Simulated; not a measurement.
# Infrared spectrum of BaS from first principles

BaS (space group Fm3̄m, No. 225), with a = 6.285 Å. Zone-centre modes computed with LDA by linear response (a plane-wave cutoff of 776 eV and 6 × 6 × 6 k-points). Each line is drawn with a width of 6 cm⁻¹, chosen for the plot; the lines are those of transverse modes, and the longitudinal ones of polar modes lie higher.

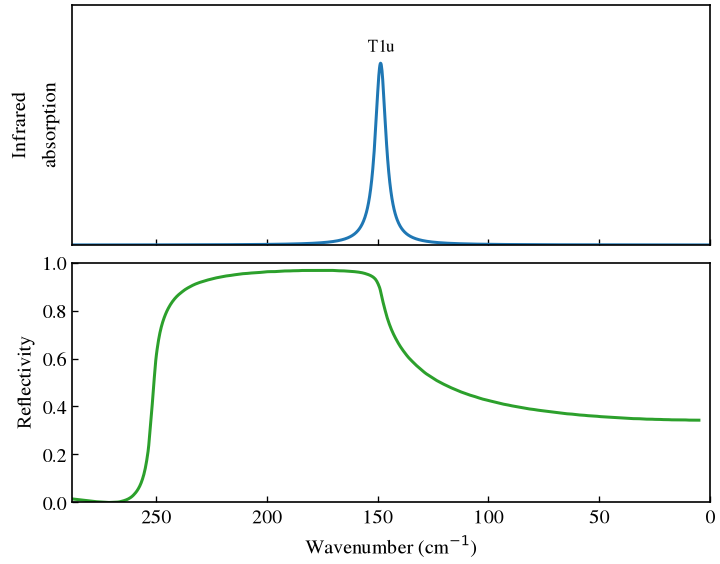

With two atoms in the primitive cell there are 3 optical modes. The two transverse ones lie at 148.6 cm⁻¹; the longitudinal one is lifted by its electric field. The crystal has a centre of inversion, so no mode shows in both spectra. The vibrations raise the dielectric constant from 5.11 (electrons alone) to 14.64. By the Lyddane–Sachs–Teller relation the longitudinal partner of the single infrared mode then lies at 252 cm⁻¹. More than 80 % of the light is reflected from about 145 to 245 cm⁻¹: the reststrahlen band. The reflectivity treats each mode as an oscillator whose damping is assumed to be 2 % of its frequency.

Run time: 2.4 min on 2 threads of Intel Xeon Platinum 8488C (Sapphire Rapids), shared host (DFPT phonons and Raman tensors, LDA, BaS, 2 atoms, k-mesh 6×6×6, cutoff 775.5 eV).
